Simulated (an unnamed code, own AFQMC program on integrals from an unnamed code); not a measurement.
**ZrSi (singlet): AFQMC on the coupled-cluster ladder at distance Zr1–Si2 = 5.190 Å, def2-SVP**

How near does AFQMC come to the top of the ladder for ZrSi (singlet)?

Program: unnamed code, Gaussian basis, and an in-house AFQMC program on its integrals; all values are calculated. Level of theory: def2-SVP, frozen cores. These are calculated values, not measurements.

To be run: PBE (unrestricted); r2SCAN (unrestricted); PBE0 (unrestricted); B3LYP (unrestricted); B2PLYP (unrestricted); CCSD(T) on RHF; CCSDT(Q) on RHF; Phaseless AFQMC, single-determinant trial on RHF; UHF; CCSD(T) on UHF; CCSDT(Q) on UHF; Phaseless AFQMC, CISD trial on UHF.

20 further runs of the same task are left out: 20 that didn't finish. Runs told in other sessions of the task aren't counted.

## 1. The system

The geometry derives from a PBE0/def2-TZVP stationary point (not a proven minimum). One bond is set to the value named and the two fragments are kept rigid. No spin-orbit coupling is included. Elements past krypton take def2 core potentials.

2 atoms, charge 0, spin multiplicity 1.

Atoms are counted from 1 here; the program's logs count them from 0.

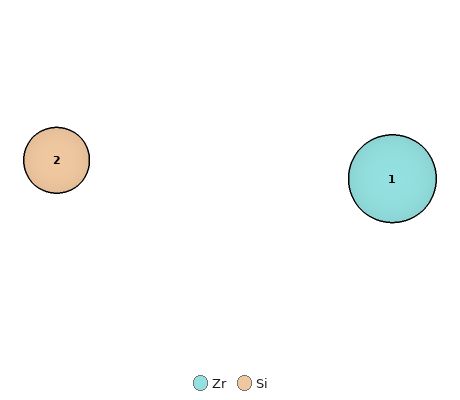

The structure; zirconium light teal, silicon light orange; atoms are numbered from 1 in the order of the file.

## 2. PBE (unrestricted)

in.yaml

```yaml
crystal:
  periodic: [false, false, false]
  atoms:
    - {symbol: Zr, position_ang: [0.000000, 0.000000, 0.000000]}
    - {symbol: Si, position_ang: [0.000000, 0.000000, 5.190000]}
basis:
  gaussian: {orbitals: def2-SVP}
magnetization: {spin_polarized: true, initial_magnetization: 0}
hamiltonian: {xc: {name: PBE}}
output: {orbitals: {seedname: orbitals}}
```

Run with:

```console
dft run in.yaml --threads 1 --pin off --events-out ev --progress --plain --max-ram 1382MiB
```

Output, cut to the lines that bear on the results:

```text
Functional definition: PBE
  name "PBE"
  cite "Perdew, Burke & Ernzerhof, Phys. Rev. Lett. 77, 3865 (1996) doi:10.1103/PhysRevLett.77.3865"
  parent pbe
[...]
474 factors; their error is unknown
[...]
mean field -9143.50990607 eV, -336.0177913545 hartree, gradient 2.4e-6 eV, S^2 2.495926; 32 other end points of the search recorded, 0 dependent functions left out
reference -9143.50994383 eV, -336.0177927421 hartree; 13, 13 occupied and 36, 36 virtual orbitals, 474 factors
Total energy: -9143.50994383 eV, -336.0177927421 hartree
```

Run time: 73 s. Hardware: 1 thread of Intel Xeon Platinum 8488C (Sapphire Rapids), shared host.

From the report: ⟨S²⟩ of the determinant 2.496 (pure singlet: 0.00). The determinant of PBE (⟨S²⟩ 2.50) is far from a pure spin state, so its energy mixes those of several spin states; that is harmless only where they are near-degenerate.

## 3. r2SCAN (unrestricted)

in.yaml: that of step 2 with these lines changed.

```diff
@@ -8,3 +8,2 @@
 magnetization: {spin_polarized: true, initial_magnetization: 0}
-hamiltonian: {xc: {name: PBE}}
-output: {orbitals: {seedname: orbitals}}
+hamiltonian: {xc: {name: r2SCAN}}
```

The command is unchanged.

Output, cut to the lines that bear on the results:

```text
Functional definition: r2SCAN
  name "r2SCAN"
  cite "Furness, Kaplan, Ning, Perdew & Sun, J. Phys. Chem. Lett. 11, 8208 (2020) doi:10.1021/acs.jpclett.0c02405"
  cite "Furness, Kaplan, Ning, Perdew & Sun, J. Phys. Chem. Lett. 11, 9248 (2020) doi:10.1021/acs.jpclett.0c03077"
  parent r2scan
[...]
474 factors; their error is unknown
[...]
mean field -9147.18170053 eV, -336.1527273120 hartree, gradient 4.3e-6 eV, S^2 2.706751; 37 other end points of the search recorded, 0 dependent functions left out
reference -9147.18172616 eV, -336.1527282538 hartree; 13, 13 occupied and 36, 36 virtual orbitals, 474 factors
Total energy: -9147.18172616 eV, -336.1527282538 hartree
```

Wall time 3.2 min (1 thread of Intel Xeon Platinum 8488C (Sapphire Rapids), shared host).

From the report: ⟨S²⟩ of the determinant 2.707 (pure singlet: 0.00). The determinant of r2SCAN (⟨S²⟩ 2.71) is far from a pure spin state, so its energy mixes those of several spin states; that is harmless only where they are near-degenerate.

## 4. PBE0 (unrestricted)

in.yaml: that of step 3 with these lines changed.

```diff
@@ -8,2 +8,3 @@
 magnetization: {spin_polarized: true, initial_magnetization: 0}
-hamiltonian: {xc: {name: r2SCAN}}
+hamiltonian: {xc: {name: PBE0}}
+output: {orbitals: {seedname: orbitals}}
```

The command is unchanged.

Output, cut to the lines that bear on the results:

```text
Functional definition: PBE0
  name "PBE0"
  cite "Adamo & Barone, J. Chem. Phys. 110, 6158 (1999) doi:10.1063/1.478522"
  cite "Perdew, Burke & Ernzerhof, Phys. Rev. Lett. 77, 3865 (1996) doi:10.1103/PhysRevLett.77.3865"
  parent pbe
[...]
496 factors; integrals over basis functions are off by at most 3.2e-4 eV
[...]
mean field -9143.72467995 eV, -336.0256841489 hartree, gradient 6.7e-6 eV, S^2 2.326376; 33 other end points of the search recorded, 0 dependent functions left out
reference -9143.72470809 eV, -336.0256851832 hartree; 13, 13 occupied and 36, 36 virtual orbitals, 496 factors
Total energy: -9143.72470809 eV, -336.0256851832 hartree
```

Wall time 95 s (1 thread of Intel Xeon Platinum 8488C (Sapphire Rapids), shared host).

From the report: ⟨S²⟩ of the determinant 2.326 (pure singlet: 0.00). The determinant of PBE0 (⟨S²⟩ 2.33) is far from a pure spin state, so its energy mixes those of several spin states; that is harmless only where they are near-degenerate.

## 5. B3LYP (unrestricted)

in.yaml: that of step 4 with these lines changed.

```diff
@@ -8,3 +8,2 @@
 magnetization: {spin_polarized: true, initial_magnetization: 0}
-hamiltonian: {xc: {name: PBE0}}
-output: {orbitals: {seedname: orbitals}}
+hamiltonian: {xc: {name: B3LYP}}
```

The command is unchanged.

Output, cut to the lines that bear on the results:

```text
Functional definition: B3LYP
  name "B3LYP"
  cite "Stephens, Devlin, Chabalowski & Frisch, J. Phys. Chem. 98, 11623 (1994) doi:10.1021/j100096a001"
  cite "Becke, Phys. Rev. A 38, 3098 (1988) doi:10.1103/PhysRevA.38.3098"
  cite "Lee, Yang & Parr, Phys. Rev. B 37, 785 (1988) doi:10.1103/PhysRevB.37.785"
  cite "Vosko, Wilk & Nusair, Can. J. Phys. 58, 1200 (1980) doi:10.1139/p80-159"
[...]
496 factors; integrals over basis functions are off by at most 3.2e-4 eV
[...]
mean field -9148.52646903 eV, -336.2021466428 hartree, gradient 1.7e-6 eV, S^2 2.019348; 17 other end points of the search recorded, 0 dependent functions left out
reference -9148.52668377 eV, -336.2021545344 hartree; 13, 13 occupied and 36, 36 virtual orbitals, 496 factors
Total energy: -9148.52668377 eV, -336.2021545344 hartree
```

Run time: 55 s. Hardware: 1 thread of Intel Xeon Platinum 8488C (Sapphire Rapids), shared host.

From the report: ⟨S²⟩ of the determinant 2.019 (pure singlet: 0.00). The determinant of B3LYP (⟨S²⟩ 2.02) is far from a pure spin state, so its energy mixes those of several spin states; that is harmless only where they are near-degenerate.

## 6. B2PLYP (unrestricted)

in.yaml: that of step 5 with these lines changed.

```diff
@@ -8,2 +8,3 @@
 magnetization: {spin_polarized: true, initial_magnetization: 0}
-hamiltonian: {xc: {name: B3LYP}}
+hamiltonian: {xc: {name: B2PLYP}}
+correlation: {electrons: outside_noble_gas}
```

Launched as before.

Output, cut to the lines that bear on the results:

```text
Functional definition: B2PLYP
  name "B2PLYP"
  cite "Grimme, J. Chem. Phys. 124, 034108 (2006) doi:10.1063/1.2148954"
  cite "Becke, Phys. Rev. A 38, 3098 (1988) doi:10.1103/PhysRevA.38.3098"
  cite "Lee, Yang & Parr, Phys. Rev. B 37, 785 (1988) doi:10.1103/PhysRevB.37.785"
[...]
496 factors; integrals over basis functions are off by at most 3.2e-4 eV
[...]
mean field -9139.08172052 eV, -335.8550585370 hartree, gradient 1.3e-9 eV, S^2 2.015375; 17 other end points of the search recorded, 0 dependent functions left out
9 core orbitals not correlated: weight in the atoms' cores, before any rotation towards them, 1.000 or more for the frozen orbitals, at most 0.000 for the correlated occupied ones
reference -9139.08185343 eV, -335.8550634215 hartree; 4, 4 occupied and 36, 36 virtual orbitals, 496 factors
second order -2.83982611 eV of doubles, -0.00000000 eV of singles
Total energy: -9139.84860648 eV, -335.8832410764 hartree
```

It took 1.8 min on 1 thread of Intel Xeon Platinum 8488C (Sapphire Rapids), shared host.

From the report: ⟨S²⟩ of the determinant 2.015 (pure singlet: 0.00). The determinant of B2PLYP (⟨S²⟩ 2.02) is far from a pure spin state, so its energy mixes those of several spin states; that is harmless only where they are near-degenerate.

## 7. CCSD(T) on RHF

in.yaml

```yaml
crystal:
  periodic: [false, false, false]
  atoms:
    - {symbol: Zr, position_ang: [0.000000, 0.000000, 0.000000]}
    - {symbol: Si, position_ang: [0.000000, 0.000000, 5.190000]}
basis:
  gaussian: {orbitals: def2-SVP}
magnetization: {spin_polarized: false}
correlation: {method: ccsd_t, electrons: outside_noble_gas, hamiltonian_folder: ham}
```

Same command.

Output, cut to the lines that bear on the results:

```text
Functional definition: HF
  name "HF"
  cite "Fock, Z. Phys. 61, 126 (1930) doi:10.1007/BF01340294"
  parent pbe
[...]
496 factors; integrals over basis functions are off by at most 3.2e-4 eV
[...]
mean field -9117.43366871 eV, -335.0595073067 hartree, gradient 1.2e-6 eV, S^2 0.000000; 43 other end points of the search recorded, 0 dependent functions left out; unrestricted orbitals would lower it
[...]
determinant -9117.43366871 eV, -335.0595073067 hartree, with singles and doubles -9121.58271341 eV, -335.2119818870 hartree
determinant -9117.42458341 eV, -335.0591734278 hartree, with singles and doubles -9121.56006777 eV, -335.2111496751 hartree
determinant -9117.40854909 eV, -335.0585841775 hartree, with singles and doubles -9121.55473569 eV, -335.2109537248 hartree
determinant -9117.40712804 eV, -335.0585319551 hartree, with singles and doubles -9121.56994707 eV, -335.2115127325 hartree
[...]
determinant -9117.32464668 eV, -335.0555008207 hartree, with singles and doubles -9121.59943797 eV, -335.2125965031 hartree
determinant -9117.31827201 eV, -335.0552665562 hartree, with singles and doubles -9121.59458440 eV, -335.2124181378 hartree
determinant -9117.28283295 eV, -335.0539641948 hartree, with singles and doubles -9121.56948381 eV, -335.2114957082 hartree
unrestricted determinant -9120.87015781 eV, -335.1857959519 hartree, S^2 2.0427
9 core orbitals not correlated: weight in the atoms' cores, before any rotation towards them, 1.000 or more for the frozen orbitals, at most 0.000 for the correlated occupied ones
reference -9117.43366871 eV, -335.0595073067 hartree; 4, 4 occupied and 36, 36 virtual orbitals, 496 factors
second order -2.70834403 eV of doubles, -0.00000000 eV of singles
cycle   1  -4.22906621 eV  change   -5.7e-7 eV  update   7.0e-6
perturbative correction -0.28617582 eV, -0.0105167672 hartree
WARN: in the space of 8 natural orbitals, full CI finds another state of this spin 1.937 eV below this run's state, or below the method's energy where it doesn't find this run's state
Total energy: -9121.94891074 eV, -335.2254393905 hartree
```

Wall time 40 s (1 thread of Intel Xeon Platinum 8488C (Sapphire Rapids), shared host).

From the report: correlation -4.5152 eV; T1 0.033; largest double amplitude 0.38. The report marks this result as in doubt.

This run also writes the integrals to the folder ham.

## 8. CCSDT(Q) on RHF

in.yaml: that of step 7 with these lines changed.

```diff
@@ -8,2 +8,2 @@
 magnetization: {spin_polarized: false}
-correlation: {method: ccsd_t, electrons: outside_noble_gas, hamiltonian_folder: ham}
+correlation: {method: ccsdt_q, electrons: outside_noble_gas}
```

Same command.

Output:

```text
Functional definition: HF
  name "HF"
  cite "Fock, Z. Phys. 61, 126 (1930) doi:10.1007/BF01340294"
  parent pbe
  exchange = exact_x
  correlation = 0
765 factors; integrals over basis functions are off by at most 1.7e-7 eV
mean field evaluation 1: about -9096.6331 eV, gradient 3.1e1 eV
mean field evaluation 2: about -9096.6337 eV, gradient 3.1e1 eV
mean field evaluation 4: about -9085.7857 eV, gradient 5.0e1 eV
mean field evaluation 8: about -9117.2938 eV, gradient 2.5e0 eV
mean field evaluation 16: about -9117.4069 eV, gradient 7.3e-6 eV
mean field evaluation 32: about -9117.4069 eV, gradient 3.9e-2 eV
mean field evaluation 64: about -9117.4337 eV, gradient 4.1e-2 eV
mean field evaluation 96: about -9117.4336 eV, gradient 2.0e-2 eV
mean field evaluation 128: about -9117.4197 eV, gradient 1.0e0 eV
mean field evaluation 160: about -9117.4069 eV, gradient 1.9e-3 eV
mean field evaluation 192: about -9117.4071 eV, gradient 3.0e-6 eV
mean field evaluation 224: about -9113.8305 eV, gradient 1.0e1 eV
mean field evaluation 256: about -9117.4086 eV, gradient 1.3e-6 eV
mean field evaluation 288: about -9117.3715 eV, gradient 5.0e0 eV
mean field evaluation 320: about -9117.4259 eV, gradient 7.9e-6 eV
mean field evaluation 352: about -9117.4324 eV, gradient 5.3e-2 eV
mean field evaluation 384: about -9117.4001 eV, gradient 2.5e-1 eV
mean field evaluation 416: about -9117.4069 eV, gradient 6.4e-4 eV
mean field evaluation 448: about -9117.4259 eV, gradient 1.7e-3 eV
mean field evaluation 480: about -9117.4261 eV, gradient 5.5e-2 eV
mean field evaluation 512: about -9117.4336 eV, gradient 2.4e-1 eV
mean field evaluation 544: about -9117.4321 eV, gradient 2.1e-1 eV
mean field evaluation 576: about -9117.3970 eV, gradient 2.8e-6 eV
mean field evaluation 608: about -9117.4335 eV, gradient 3.7e-2 eV
mean field evaluation 640: about -9117.4271 eV, gradient 1.3e-1 eV
mean field evaluation 672: about -9117.4006 eV, gradient 6.4e-1 eV
mean field evaluation 704: about -9117.3987 eV, gradient 1.6e-2 eV
mean field evaluation 736: about -9116.8288 eV, gradient 7.5e0 eV
mean field evaluation 768: about -9117.3649 eV, gradient 1.3e-2 eV
mean field evaluation 800: about -9117.3821 eV, gradient 4.1e-1 eV
mean field evaluation 832: about -9114.1970 eV, gradient 5.7e0 eV
mean field evaluation 864: about -9117.3600 eV, gradient 1.0e0 eV
mean field evaluation 896: about -9117.3969 eV, gradient 3.9e-2 eV
mean field evaluation 928: about -9117.4021 eV, gradient 1.1e-3 eV
mean field evaluation 960: about -9117.4021 eV, gradient 2.7e-4 eV
mean field evaluation 992: about -9117.2917 eV, gradient 3.5e0 eV
mean field evaluation 1024: about -9117.4337 eV, gradient 4.0e-2 eV
mean field evaluation 1056: about -9117.3552 eV, gradient 3.3e-2 eV
mean field evaluation 1088: about -9117.3550 eV, gradient 8.5e-4 eV
mean field evaluation 1120: about -9114.4932 eV, gradient 2.1e-1 eV
mean field evaluation 1152: about -9114.4461 eV, gradient 1.7e0 eV
mean field evaluation 1184: about -9114.4105 eV, gradient 4.6e-2 eV
mean field evaluation 1216: about -9113.7687 eV, gradient 3.0e-2 eV
mean field evaluation 1248: about -9114.4345 eV, gradient 3.7e-1 eV
mean field evaluation 1280: about -9117.3158 eV, gradient 3.2e-1 eV
mean field evaluation 1312: about -9117.4071 eV, gradient 2.5e-4 eV
mean field evaluation 1344: about -9117.3649 eV, gradient 9.0e-3 eV
mean field evaluation 1376: about -9117.3247 eV, gradient 2.7e-3 eV
mean field evaluation 1408: about -9112.3936 eV, gradient 8.0e0 eV
mean field evaluation 1440: about -9114.6261 eV, gradient 1.7e0 eV
mean field evaluation 1472: about -9117.2829 eV, gradient 7.6e-3 eV
mean field evaluation 1504: about -9114.4941 eV, gradient 9.0e-2 eV
mean field evaluation 1536: about -9109.6603 eV, gradient 1.4e1 eV
mean field evaluation 1568: about -9117.1697 eV, gradient 3.0e0 eV
mean field evaluation 1600: about -9117.3183 eV, gradient 1.7e-2 eV
mean field evaluation 1632: about -9114.2983 eV, gradient 8.4e0 eV
mean field evaluation 1664: about -9117.3649 eV, gradient 2.6e-4 eV
mean field evaluation 1696: about -9114.4298 eV, gradient 1.5e-3 eV
mean field evaluation 1728: about -9114.4942 eV, gradient 3.4e-4 eV
mean field evaluation 1760: about -9100.6827 eV, gradient 3.2e1 eV
mean field evaluation 1792: about -9117.4086 eV, gradient 4.1e-3 eV
mean field evaluation 1824: about -9117.3639 eV, gradient 3.1e-1 eV
mean field evaluation 1856: about -9117.2184 eV, gradient 2.3e0 eV
mean field evaluation 1888: about -9117.3184 eV, gradient 2.1e-1 eV
mean field evaluation 1920: about -9108.5115 eV, gradient 1.7e1 eV
mean field evaluation 1952: about -9115.5134 eV, gradient 1.4e1 eV
mean field evaluation 1984: about -9117.2133 eV, gradient 2.8e0 eV
mean field evaluation 2016: about -9117.4021 eV, gradient 3.8e-3 eV
mean field evaluation 2048: about -9112.0036 eV, gradient 3.6e0 eV
mean field evaluation 2080: about -9114.4964 eV, gradient 4.0e-1 eV
mean field evaluation 2112: about -9117.3183 eV, gradient 1.9e-2 eV
mean field evaluation 2144: about -9117.2006 eV, gradient 3.9e0 eV
mean field evaluation 2176: about -9117.3247 eV, gradient 3.9e-3 eV
mean field evaluation 2208: about -9114.4868 eV, gradient 5.7e-2 eV
mean field evaluation 2240: about -9114.4376 eV, gradient 4.5e-2 eV
mean field evaluation 2272: about -9101.8601 eV, gradient 2.0e1 eV
mean field evaluation 2304: about -9117.3550 eV, gradient 1.9e-3 eV
mean field evaluation 2336: about -9110.2732 eV, gradient 1.9e0 eV
mean field evaluation 2368: about -9109.9675 eV, gradient 2.3e0 eV
mean field evaluation 2400: about -9111.5256 eV, gradient 3.9e0 eV
mean field evaluation 2432: about -9117.3201 eV, gradient 1.8e-1 eV
mean field evaluation 2464: about -9117.4337 eV, gradient 5.3e-3 eV
mean field evaluation 2496: about -9113.9533 eV, gradient 6.9e0 eV
mean field evaluation 2528: about -9114.4869 eV, gradient 8.1e-4 eV
mean field evaluation 2560: about -9114.4100 eV, gradient 3.2e-1 eV
mean field evaluation 2592: about -9117.4021 eV, gradient 2.6e-4 eV
mean field -9117.43369631 eV, -335.0595083210 hartree, gradient 1.9e-6 eV, S^2 0.000000; 47 other end points of the search recorded, 0 dependent functions left out; unrestricted orbitals would lower it
[... 34 lines left out ...]
determinant -9117.43369631 eV, -335.0595083210 hartree, with singles and doubles -9121.58273083 eV, -335.2119825273 hartree
determinant -9117.42588511 eV, -335.0592212646 hartree, with singles and doubles -9121.56392791 eV, -335.2112915327 hartree
determinant -9117.42459760 eV, -335.0591739495 hartree, with singles and doubles -9121.56008784 eV, -335.2111504125 hartree
determinant -9117.40856784 eV, -335.0585848668 hartree, with singles and doubles -9121.55475846 eV, -335.2109545616 hartree
determinant -9117.40714912 eV, -335.0585327295 hartree, with singles and doubles -9121.56996732 eV, -335.2115134767 hartree
determinant -9117.40692348 eV, -335.0585244374 hartree, with singles and doubles -9121.55045552 eV, -335.2107964316 hartree
determinant -9117.40213147 eV, -335.0583483342 hartree, with singles and doubles -9121.56051262 eV, -335.2111660230 hartree
determinant -9117.40210381 eV, -335.0583473179 hartree, with singles and doubles -9121.56045049 eV, -335.2111637396 hartree
determinant -9117.39699328 eV, -335.0581595093 hartree, with singles and doubles -9121.55191193 eV, -335.2108499535 hartree
determinant -9117.38701539 eV, -335.0577928288 hartree, with singles and doubles -9121.54906058 eV, -335.2107451681 hartree
determinant -9117.36487746 eV, -335.0569792749 hartree, with singles and doubles -9121.55728251 eV, -335.2110473186 hartree
determinant -9117.35503007 eV, -335.0566173898 hartree, with singles and doubles -9121.53938703 eV, -335.2103896718 hartree
determinant -9117.32466123 eV, -335.0555013555 hartree, with singles and doubles -9121.52737911 eV, -335.2099483890 hartree
determinant -9117.31828696 eV, -335.0552671055 hartree, with singles and doubles -9121.52317731 eV, -335.2097939758 hartree
determinant -9117.28285984 eV, -335.0539651829 hartree, with singles and doubles -9121.49450210 eV, -335.2087401813 hartree
determinant -9114.49430335 eV, -334.9514876221 hartree, with singles and doubles -9118.29644902 eV, -335.0912138983 hartree
determinant -9114.49424528 eV, -334.9514854881 hartree, with singles and doubles -9118.29488608 eV, -335.0911564611 hartree
determinant -9114.48688292 eV, -334.9512149262 hartree, with singles and doubles -9118.14705240 eV, -335.0857236736 hartree
determinant -9114.43763824 eV, -334.9494052175 hartree, with singles and doubles -9118.19271204 eV, -335.0874016345 hartree
determinant -9114.42983178 eV, -334.9491183355 hartree, with singles and doubles -9118.10856517 eV, -335.0843092942 hartree
determinant -9114.41072185 eV, -334.9484160583 hartree, with singles and doubles -9118.13124999 eV, -335.0851429459 hartree
determinant -9117.43369631 eV, -335.0595083210 hartree, with singles and doubles -9121.66275673 eV, -335.2149234246 hartree
determinant -9117.42588511 eV, -335.0592212646 hartree, with no singles and doubles
determinant -9117.42459760 eV, -335.0591739495 hartree, with singles and doubles -9121.63446195 eV, -335.2138836108 hartree
determinant -9117.40856784 eV, -335.0585848668 hartree, with no singles and doubles
determinant -9117.40714912 eV, -335.0585327295 hartree, with no singles and doubles
determinant -9117.40692348 eV, -335.0585244374 hartree, with no singles and doubles
determinant -9117.40213147 eV, -335.0583483342 hartree, with singles and doubles -9121.63929203 eV, -335.2140611129 hartree
determinant -9117.40210381 eV, -335.0583473179 hartree, with singles and doubles -9121.64155299 eV, -335.2141442017 hartree
determinant -9117.39699328 eV, -335.0581595093 hartree, with singles and doubles -9121.62939631 eV, -335.2136974521 hartree
determinant -9117.38701539 eV, -335.0577928288 hartree, with singles and doubles -9121.62680927 eV, -335.2136023800 hartree
determinant -9117.36487746 eV, -335.0569792749 hartree, with singles and doubles -9121.63217763 eV, -335.2137996634 hartree
determinant -9117.35503007 eV, -335.0566173898 hartree, with singles and doubles -9121.63117953 eV, -335.2137629840 hartree
determinant -9117.32466123 eV, -335.0555013555 hartree, with singles and doubles -9121.59942434 eV, -335.2125960023 hartree
determinant -9117.31828696 eV, -335.0552671055 hartree, with singles and doubles -9121.59460485 eV, -335.2124188895 hartree
determinant -9117.28285984 eV, -335.0539651829 hartree, with singles and doubles -9121.56954700 eV, -335.2114980303 hartree
unrestricted determinant -9120.87017520 eV, -335.1857965907 hartree, S^2 2.0427
9 core orbitals not correlated: weight in the atoms' cores, before any rotation towards them, 1.000 or more for the frozen orbitals, at most 0.000 for the correlated occupied ones
[... 1 line left out ...]
second order -2.70836900 eV of doubles, -0.00000000 eV of singles
[... 371 lines left out ...]
the amplitudes didn't converge, or were refused; trying again from the screening CCSD amplitudes
[... 359 lines left out ...]
Error: not converged in 300 cycles: update norm 2.214e-4, energy change -3.299e-6 eV, smallest ratio of the change in the update to the step in singles and doubles: 2.8e-3
```

Run time: 1.8 min. Hardware: 1 thread of Intel Xeon Platinum 8488C (Sapphire Rapids), shared host.

The run did not converge; it gives no energy for the table.

(Part 1 of 2 ends here.)
